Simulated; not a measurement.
# CaO (Lime, Fm-3m): modes against biaxial strain in the (111) plane

Wanted: the shifts of the zone-centre modes of CaO (Lime, Fm-3m) with strain.

Calculated with an electronic-structure code; DFT PBE, scalar-relativistic, plane waves, PAW; PAW set soft_1.

## 1. Starting point

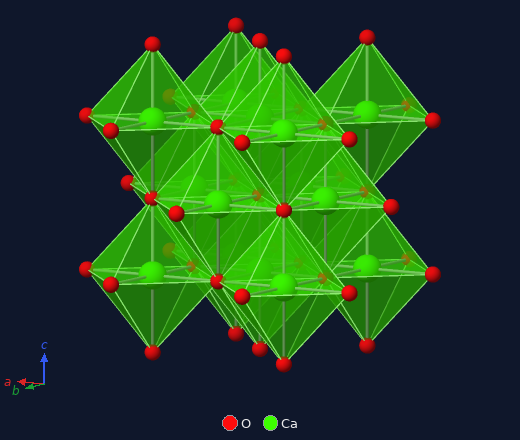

The cell as given, from a free direction (oxygen red, calcium green). This picture shows the conventional cell, with its axes. Some periodic images of atoms are drawn too.

## 2. Bringing the structure to rest

Harmonic phonons are second derivatives at a point where the forces vanish, and they are wanted at zero stress, so atoms and cell are relaxed first.

input.yaml reads:

```yaml
crystal:
  lattice:
    - [0.0, 2.4065, 2.4065]
    - [2.4065, 0.0, 2.4065]
    - [2.4065, 2.4065, 0.0]
  atoms:
    - { symbol: O, position: [0.5, 0.5, 0.5] }
    - { symbol: Ca, position: [0.0, 0.0, 0.0] }
kpoints:
  mp_grid: { grid: [8, 8, 8] }
hamiltonian:
  xc: pbe
  pseudopotentials: { kind: paw, paw: { folder: soft_1 } }
scf:
  occupations: { method: gaussian, width: 0.02 }
output:
  forces: true
  stress: true
  eigenvalues: true
  write_density: true
  write_potential: true
  elf: true
  volumetric_format: npy
relax:
  adjacent_minimum: "off"
  f_tol: 0.005
  max_steps: 80
  cell: { stress_tol: 0.05 }
```

Command:

```bash
> dft run input.yaml --threads 4 --pin off --max-ram 10240MiB --backend cpu --events-out ev --progress --plain --runs-dir out
```

Numbers of over 12 decimals in the logs are rounded to 6 here.

What it wrote:

```text
Engine: dft, aarch64-unknown-linux-gnu
Pseudopotentials: kind: paw
Pseudopotential: O, paw, valence charge 6, recommended cutoff 420 eV (normal), soft_1/O.paw
Pseudopotential: Ca, paw, valence charge 10, recommended cutoff 420 eV (normal), soft_1/Ca.paw
Functional definition: PBE
  parameter kappa = 0.804
  parameter beta = 0.066725
  exchange = pbe_x(kappa = kappa, mu = beta*pi^2/3)
  correlation = pbe_c(beta = beta)
Crystal: 2 atoms, lattice volume = 27.873 Å³
Basis set: ecut = 420 eV, 537 PW (Γ), exchange–correlation on 48×48×48 points (8 copies of the dense FFT grid, shifted against one another)
Bands: 12, of which v1, the nominal top of the filled ones, is band 8 counted from 1 (7 counted from 0)
Symmetry: 48 space group operations
Space group: Fm-3m (ITA 225), of the structure as read, at distance tolerance 3.0e-5 Å
k-points: 29 of 512
Non-local potential: O, projectors of the file, l = 0: 2, l = 1: 2, l = 2: 1
Non-local potential: Ca, projectors of the file, l = 0: 3, l = 1: 2, l = 2: 2
PAW form: soft (Blöchl's): semilocal exchange-correlation on the pseudo side does not see the compensation charge
PAW one-centre angular grid: O, 110 points (default); XC on 64 Gauss nodes
PAW one-centre angular grid: Ca, 110 points (default); XC on 64 Gauss nodes
Initial density: superposition of atomic densities (chi_scale 0.1, normalization cell, long waves kept (reshape's long-wave potential 0.00 eV rms))
Initial wavefunctions: pseudopotential atomic-orbital guess
Functional: x = pbe(κ = 0.804, μ = 0.219515), c = pbe(β = 0.066725)
SCF iter   1: F=—  HF=-2388.328897 eV  |F-HF|=—  |Δ(HF+E_count)|=         —  Δρ=1.02e-1  dr2=2.66e0  ethr=3.10e-3  ⟨swp⟩=7.3  Hψ=2436  notcnv=0
preconditioner: auto → none  [insulator: Δε(μ)=1.981 eV  Ē_g=17.581 eV  σ=0.020 eV  W_gap=1.00  n_scr=8 (ndim 8)  ℏωp=26.3 eV  f_vac=0.000  D(μ)=0.00/eV (n_scr^D=0)  ε∞_Penn≈3.2]
SCF iter   2: F=—  HF=-2387.691540 eV  |F-HF|=—  |Δ(HF+E_count)|=   6.37e-1  Δρ=2.12e-2  dr2=1.23e-1  ethr=3.10e-3  ⟨swp⟩=2.7  Hψ=957  notcnv=0
SCF iter   3: F=—  HF=-2387.710838 eV  |F-HF|=—  |Δ(HF+E_count)|=   1.93e-2  Δρ=1.03e-2  dr2=2.61e-2  ethr=7.68e-4  ⟨swp⟩=2.0  Hψ=448  notcnv=0
SCF iter   4: F=—  HF=-2387.727382 eV  |F-HF|=—  |Δ(HF+E_count)|=   1.65e-2  Δρ=7.56e-4  dr2=1.40e-4  ethr=1.63e-4  ⟨swp⟩=2.0  Hψ=552  notcnv=0
SCF iter   5: F=—  HF=-2387.727489 eV  |F-HF|=—  |Δ(HF+E_count)|=   1.07e-4  Δρ=1.79e-4  dr2=4.27e-6  ethr=8.73e-7  ⟨swp⟩=2.1  Hψ=695  notcnv=0
SCF iter   6: F=—  HF=-2387.727508 eV  |F-HF|=—  |Δ(HF+E_count)|=   1.88e-5  Δρ=2.62e-5  dr2=1.20e-7  ethr=2.67e-8  ⟨swp⟩=2.6  Hψ=545  notcnv=0
SCF iter   7: F=-2387.727508 eV  HF=-2387.727508 eV  |F-HF|=3.44e-10  |Δ(HF+E_count)|=   2.20e-8  Δρ=9.68e-7  dr2=1.34e-10  ethr=6.25e-10  ⟨swp⟩=7.9  Hψ=2169  notcnv=0
SCF 1 converged in 7 iterations: F = -2387.727508 eV  dr2 = 1.34e-10
  greatest PAW one-centre occupation: 0.995 electrons in one spin orbital (limit 2), on the Ca atom at site 1 (counted from 0), in its partial waves of l = 0
relax step   1: F+E_penalty+E_count = -2387.72750798 eV  Δ(F+E_penalty+E_count) = +0.000e0 eV  max|allowed force component| = 5.259e-29 eV/Å  Δτ_max = 0.0000 Å  P = +1.191 GPa  Ω = 27.873 Å³  (7 SCF iters, dr2 threshold 1.00e-7 eV, accepted)
Crystal: 2 atoms, lattice volume = 28.231 Å³
Initial density: handed on by an earlier stage of this run
Initial wavefunctions: those handed on with the density
iter 1 solved again at ethr=6.37e-7 eV; its pass at ethr=3.10e-3 eV (dr2=1.02e-4 eV) is discarded
SCF iter   1: F=—  HF=-2387.728049 eV  |F-HF|=—  |Δ(HF+E_count)|=         —  Δρ=6.18e-4  dr2=9.17e-5  ethr=6.37e-7  ⟨swp⟩=2.0  Hψ=2496  notcnv=0
preconditioner: auto → none  [insulator: Δε(μ)=3.664 eV  Ē_g=18.048 eV  σ=0.020 eV  W_gap=1.00  n_scr=8 (ndim 8)  ℏωp=26.1 eV  f_vac=0.000  D(μ)=0.00/eV (n_scr^D=0)  ε∞_Penn≈3.1]
SCF iter   2: F=—  HF=-2387.728066 eV  |F-HF|=—  |Δ(HF+E_count)|=   1.71e-5  Δρ=2.47e-4  dr2=1.27e-5  ethr=5.73e-7  ⟨swp⟩=2.3  Hψ=574  notcnv=0
SCF iter   3: F=—  HF=-2387.728076 eV  |F-HF|=—  |Δ(HF+E_count)|=   1.01e-5  Δρ=1.33e-4  dr2=4.37e-6  ethr=7.94e-8  ⟨swp⟩=2.9  Hψ=575  notcnv=0
SCF iter   4: F=—  HF=-2387.728077 eV  |F-HF|=—  |Δ(HF+E_count)|=   8.07e-7  Δρ=9.57e-5  dr2=1.97e-6  ethr=2.73e-8  ⟨swp⟩=2.0  Hψ=464  notcnv=0
SCF iter   5: F=—  HF=-2387.728077 eV  |F-HF|=—  |Δ(HF+E_count)|=   1.98e-7  Δρ=3.57e-5  dr2=2.65e-7  ethr=1.23e-8  ⟨swp⟩=1.9  Hψ=391  notcnv=0
SCF iter   6: F=-2387.728077 eV  HF=-2387.728077 eV  |F-HF|=6.95e-9  |Δ(HF+E_count)|=   1.03e-8  Δρ=6.96e-6  dr2=9.98e-9  ethr=1.25e-9  ⟨swp⟩=7.2  Hψ=1670  notcnv=0
SCF 2 converged in 6 iterations: F = -2387.728077 eV  dr2 = 9.98e-9
relax step   2: F+E_penalty+E_count = -2387.72807672 eV  Δ(F+E_penalty+E_count) = -5.687e-4 eV  max|allowed force component| = 4.848e-30 eV/Å  Δτ_max = 0.0000 Å  P = -0.222 GPa  Ω = 28.231 Å³  energy of the carried Pulay correction = -4.983e-4 eV  (6 SCF iters, dr2 threshold 2.00e-7 eV, accepted)
Crystal: 2 atoms, lattice volume = 28.175 Å³
iter 1 solved again at ethr=1.54e-8 eV; its pass at ethr=3.10e-3 eV (dr2=2.47e-6 eV) is discarded
SCF iter   1: F=—  HF=-2387.728175 eV  |F-HF|=—  |Δ(HF+E_count)|=         —  Δρ=9.91e-5  dr2=2.25e-6  ethr=1.54e-8  ⟨swp⟩=2.0  Hψ=2415  notcnv=0
preconditioner: auto → none  [insulator: Δε(μ)=3.657 eV  Ē_g=18.054 eV  σ=0.020 eV  W_gap=1.00  n_scr=8 (ndim 8)  ℏωp=26.2 eV  f_vac=0.000  D(μ)=0.00/eV (n_scr^D=0)  ε∞_Penn≈3.1]
SCF iter   2: F=—  HF=-2387.728195 eV  |F-HF|=—  |Δ(HF+E_count)|=   2.02e-5  Δρ=3.79e-5  dr2=3.08e-7  ethr=1.41e-8  ⟨swp⟩=2.0  Hψ=543  notcnv=0
SCF iter   3: F=—  HF=-2387.728195 eV  |F-HF|=—  |Δ(HF+E_count)|=   2.34e-7  Δρ=2.83e-5  dr2=1.96e-7  ethr=7.70e-10  ⟨swp⟩=8.5  Hψ=2245  notcnv=0
SCF iter   4: F=-2387.728195 eV  HF=-2387.728195 eV  |F-HF|=4.18e-9  |Δ(HF+E_count)|=   1.01e-8  Δρ=1.06e-5  dr2=2.01e-8  ethr=7.70e-10  ⟨swp⟩=5.0  Hψ=1816  notcnv=0
SCF 3 converged in 4 iterations: F = -2387.728195 eV  dr2 = 2.01e-8
relax step   3: F+E_penalty+E_count = -2387.72819531 eV  Δ(F+E_penalty+E_count) = -1.186e-4 eV  max|allowed force component| = 5.325e-30 eV/Å  Δτ_max = 0.0000 Å  P = -0.003 GPa  Ω = 28.175 Å³  energy of the carried Pulay correction = -4.196e-4 eV  (4 SCF iters, dr2 threshold 1.23e-7 eV, accepted)
Initial wavefunctions: pseudopotential atomic-orbital guess (no wavefunctions were taken with the density)
iter 1 solved again at ethr=3.31e-6 eV; its pass at ethr=3.10e-3 eV (dr2=5.30e-4 eV) is discarded
SCF iter   1: F=—  HF=-2387.728532 eV  |F-HF|=—  |Δ(HF+E_count)|=         —  Δρ=8.86e-5  dr2=1.16e-7  ethr=3.31e-6  ⟨swp⟩=2.5  Hψ=3232  notcnv=0
eigensolver tolerance schedule: the retry pair's looser diagonalisation over-reported the residual by 4585.36 of it (diagonalisation noise at an unbounded share of the residual, at the tolerance the schedule requests for it); recorded, not acted on — ethr = c·dr2/N_el stays at c = 1.0e-1
SCF iter   2: F=—  HF=-2387.728570 eV  |F-HF|=—  |Δ(HF+E_count)|=   3.73e-5  Δρ=4.38e-5  dr2=3.09e-8  ethr=7.22e-10  ⟨swp⟩=2.1  Hψ=585  notcnv=0
SCF iter   3: F=—  HF=-2387.728575 eV  |F-HF|=—  |Δ(HF+E_count)|=   5.42e-6  Δρ=1.33e-5  dr2=3.85e-8  ethr=1.93e-10  ⟨swp⟩=2.0  Hψ=449  notcnv=0
SCF iter   4: F=—  HF=-2387.728575 eV  |F-HF|=—  |Δ(HF+E_count)|=   4.15e-8  Δρ=2.12e-6  dr2=4.64e-10  ethr=1.93e-10  ⟨swp⟩=2.0  Hψ=451  notcnv=0
SCF iter   5: F=-2387.728575 eV  HF=-2387.728575 eV  |F-HF|=3.18e-11  |Δ(HF+E_count)|=   3.24e-9  Δρ=3.14e-7  dr2=1.89e-11  ethr=1.00e-12  ⟨swp⟩=4.0  Hψ=1463  notcnv=0
SCF 4 converged in 5 iterations: F = -2387.728575 eV  dr2 = 1.89e-11
relax step   4: F+E_penalty+E_count = -2387.72857507 eV  Δ(F+E_penalty+E_count) = -3.798e-4 eV  max|allowed force component| = 7.954e-30 eV/Å  Δτ_max = 0.0000 Å  P = +0.029 GPa  Ω = 28.175 Å³  stress off target by 2.94e-2 GPa  SCF on the basis re-selected at this cell (its energy is not comparable with the rows above)  (5 SCF iters)
basis re-selected at this cell: Δ(F+E_penalty+E_count) = -3.798e-4 eV, ΔP = +0.032 GPa vs the last step (what re-selecting the basis moved, of the pressure what is left beyond the Pulay correction that the steps carried, after the strain that the cell walked since its last selection, with what the two solves' SCF thresholds leave and, on support functions, any second-order correction that the steps lacked; it is no m [...]
SCF converged after 5 iterations
Free energy (F): -2387.728575 eV
Harris-Foulkes:  -2387.728575 eV  (|F-HF|=3.18e-11)
Internal energy: -2387.728575 eV  (E = F + TS)
E sigma→0 (E₀):  -2387.728575 eV
Fermi energy:    9.368235 eV
--- Per-component energies (eV) ---
  E_band       = -103.792184
  E_kinetic    = 425.015121
  E_local      = -899.688057  (includes V_loc(G=0)·N_el)
  E_nonlocal   = 142.388532
  E_hartree    = 298.218002
  E_xc         = -201.630066
  E_vxc        = -252.961134  (∫ρ·V_xc dr)
  E_paw        = -1027.689146  (= ΣΔE_a)
  E_vpaw       = -114.983354  (= ΣTr[D̂ρ^β])
  E_aug_tail   = 0.000746  (compensation charges beyond the density's cutoff)
  E_ewald      = -1124.343707
  E_smearing   = -0.000000  (= −TS)
  E_closure    = -0.000000  (closes the sum)
  Σ components = -2387.728575   (vs F -2387.728575, Δ=0.00e0)
--- Forces (eV/Å), atoms counted from 1 ---
  atom   1  O      0.00000000    -0.00000000    -0.00000000
  atom   2  Ca    -0.00000000     0.00000000     0.00000000
  max |Σ_I F_I| component: 1.46e-29 eV/Å
--- Stress (GPa, compression-positive) ---
        0.029369      -0.000000      -0.000000
       -0.000000       0.029369      -0.000000
       -0.000000      -0.000000       0.029369
  P = ⅓ Tr σ = 0.0294 GPa (0.294 kbar)
--- Band table (eV; the first three rows and the last of 29) ---
  k-point 0: bands = [... 4 lower, -7.9482, 7.5395, 7.5395, 7.5395, 12.1495, 13.7393, 13.7393, 13.7393]
  k-point 1: bands = [... 4 lower, -7.7438, 7.0123, 7.3363, 7.3363, 12.8292, 13.6973, 13.9970, 13.9970]
  k-point 2: bands = [... 4 lower, -7.3222, 6.0294, 6.8997, 6.8997, 13.7550, 14.2812, 14.6727, 14.6727]
  k-point 28: bands = [... 4 lower, -7.3556, 6.2835, 6.4840, 6.4840, 13.8148, 13.8148, 15.8252, 16.9768]
--- Relaxed structure (3 steps of the walk, 3 accepted, 1 SCFs on fresh bases) ---
  F+E_penalty+E_count = -2387.72857507 eV   max|allowed force component| = 7.954e-30 eV/Å   (the final SCF, on the basis selected at the relaxed cell)
  cell:  # Å, volume = 28.1745 Å³
    - [0, 2.415139, 2.415139]
    - [2.415139, 0, 2.415139]
    - [2.415139, 2.415139, 0]
  atoms:
    - { symbol: O, position: [0.5, 0.5, 0.5] }
    - { symbol: Ca, position: [0, 0, 0] }
```

Elapsed: 1.3 s, on 4 threads of Arm Neoverse V1, shared host; peak memory 0.28 GiB.

Step by step:

```csv
step,energy less that of the first step (eV),largest force component (eV/Å),pressure (GPa),volume (Å³)
1,0.0000,0.0000,1.19,27.87
2,-0.0006,0.0000,-0.22,28.23
3,-0.0007,0.0000,0.00,28.17
4*,-0.0011,0.0000,0.03,28.17
```

Relaxation steps marked * repeat the geometry before them on a plane-wave basis chosen anew for their cell, so energy and pressure can jump there.

Forces are held to the 48 operations that the run works with; a distortion that breaks them can't arise in this run.

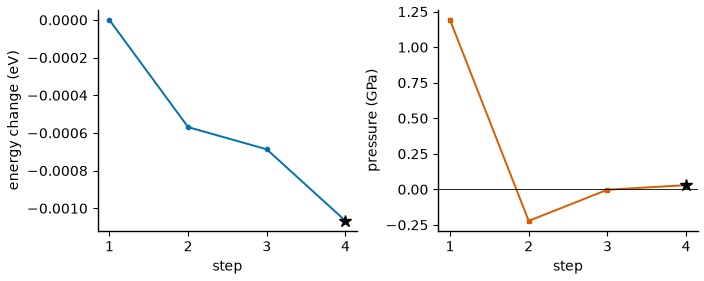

Energy and pressure along the relaxation. Stars mark steps on a basis chosen anew.

```csv
"conventional cell, symmetrised",before,after,change
a (Å),4.813,4.830,+0.4 %
b (Å),4.813,4.830,+0.4 %
c (Å),4.813,4.830,+0.4 %
volume (Å³/atom),13.94,14.09,+1.1 %
```

Final coordinates:

```xyz
2
Lattice="0.0000 2.4151 2.4151 2.4151 0.0000 2.4151 2.4151 2.4151 0.0000" Properties=species:S:1:pos:R:3 pbc="T T T"
O     2.4151    2.4151    2.4151
Ca    0.0000    0.0000    0.0000
```

This step gave:

| Item | Value |
| --- | --- |
| pressure | 0.02937 GPa |
| gap on the k-mesh | 3.658 eV |
| volume per atom | 14.09 Å³ |

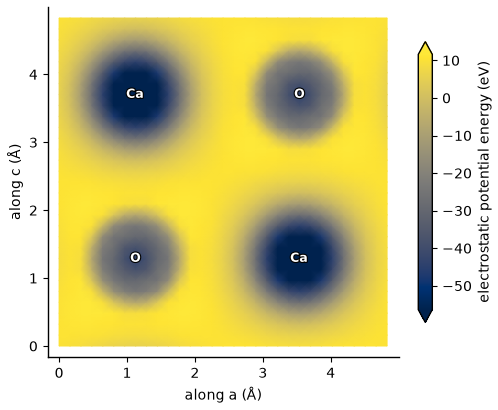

Electrostatic potential energy in the ac plane of the conventional cell at fractional y = 0.000, with atoms of O and Ca within 0.2 Å of it. With pseudopotentials it is smooth inside the atoms' cores, unlike the true potential. The map starts off the cell's origin, so that atoms lie inside it.

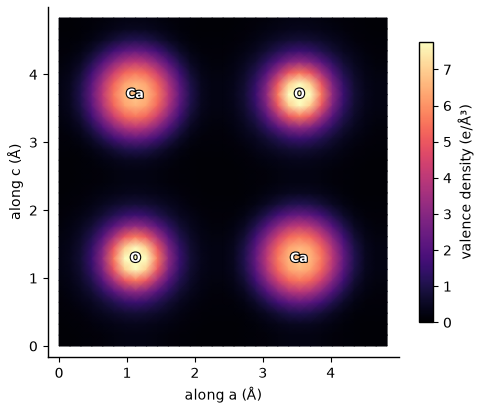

Valence density in the ac plane of the conventional cell at fractional y = 0.000, with atoms of O and Ca within 0.2 Å of it. It is the smooth field of the valence electrons, not physical close to the nuclei. The map starts off the cell's origin, so that atoms lie inside it.

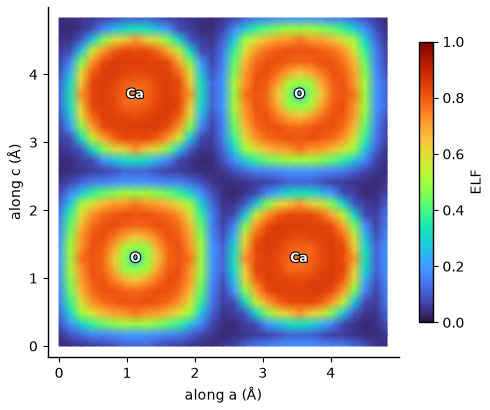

ELF in the ac plane of the conventional cell at fractional y = 0.000, with atoms of O and Ca within 0.2 Å of it. It is the smooth field of the valence electrons, not physical close to the nuclei. The map starts off the cell's origin, so that atoms lie inside it.

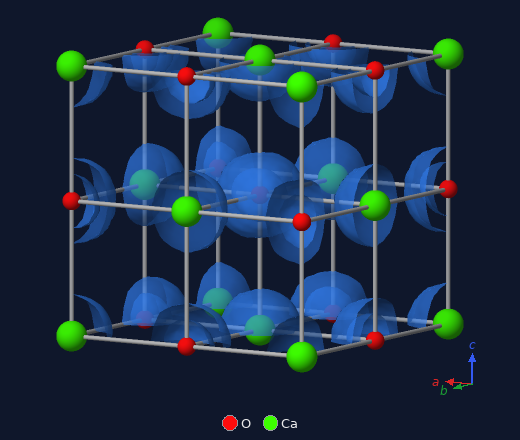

Surface of ELF = 0.78.

In this step the volume went from 13.94 to 14.09 Å³/atom.

## 3. Tight relaxation

Phonons need small forces and stress, so the relaxation is finished with tight tolerances on 8×8×8 k points.

input.yaml, the sections that differ from step 2:

```yaml
crystal:
  lattice:
    - [0.0, 2.4151388994, 2.4151388994]
    - [2.4151388994, 0.0, 2.4151388994]
    - [2.4151388994, 2.4151388994, 0.0]
  atoms:
    - { symbol: O, position: [0.5, 0.5, 0.5] }
    - { symbol: Ca, position: [0.0, 0.0, 0.0] }
scf:
  occupations: { method: fixed }
output:
  forces: true
  stress: true
  eigenvalues: true
relax:
  adjacent_minimum: "off"
  f_tol: 0.001
  max_steps: 60
  cell: { stress_tol: 0.01 }
# kpoints, hamiltonian: as in step 2
```

What it wrote:

```text
[...]
Crystal: 2 atoms, lattice volume = 28.175 Å³
Basis set: ecut = 420 eV, 537 PW (Γ), exchange–correlation on 48×48×48 points (8 copies of the dense FFT grid, shifted against one another)
Bands: 12, of which v1, the nominal top of the filled ones, is band 8 counted from 1 (7 counted from 0)
Symmetry: 48 space group operations
[...]
k-points: 29 of 512
[...]
k-point 28: bands = [... 4 lower, -7.3591, 6.2804, 6.4805, 6.4805, 13.8102, 13.8102, 15.8194, 16.9710]
--- Relaxed structure (2 steps of the walk, 2 accepted, 1 SCFs on fresh bases) ---
[...]
cell:  # Å, volume = 28.1837 Å³
    - [0, 2.415403, 2.415403]
    - [2.415403, 0, 2.415403]
    - [2.415403, 2.415403, 0]
  atoms:
    - { symbol: O, position: [0.5, 0.5, 0.5] }
    - { symbol: Ca, position: [0, 0, 0] }
[key lines of the parts left out:]
SCF converged after 7 iterations
Free energy (F): -2387.728563 eV
Fermi energy:    7.535919 eV
P = ⅓ Tr σ = -0.0053 GPa (-0.053 kbar)
```

Wall time 0.92 s (4 threads); peak memory 0.27 GiB.

Little changed from the start: no atom moved by 0.005 Å and no cell edge by 0.1 %.

Numbers from this step:

| Quantity | Value |
| --- | --- |
| pressure | -0.005299 GPa |

The forces vanish by symmetry and the pressure is -0.005 GPa, within the tolerances set. The cell now holds 14.09 Å³/atom.

(Continued in part 2 of 3.)

[Logs are printed without paths, hosts, clocks, repeated set-up lines and the standing remarks that a program may print on its own settings, such as how far it seeks lower states.]

[Hosts, paths, dates, database ids (printed as entryN), source tags and the programs' standing remarks are cut or masked in the printed files.]
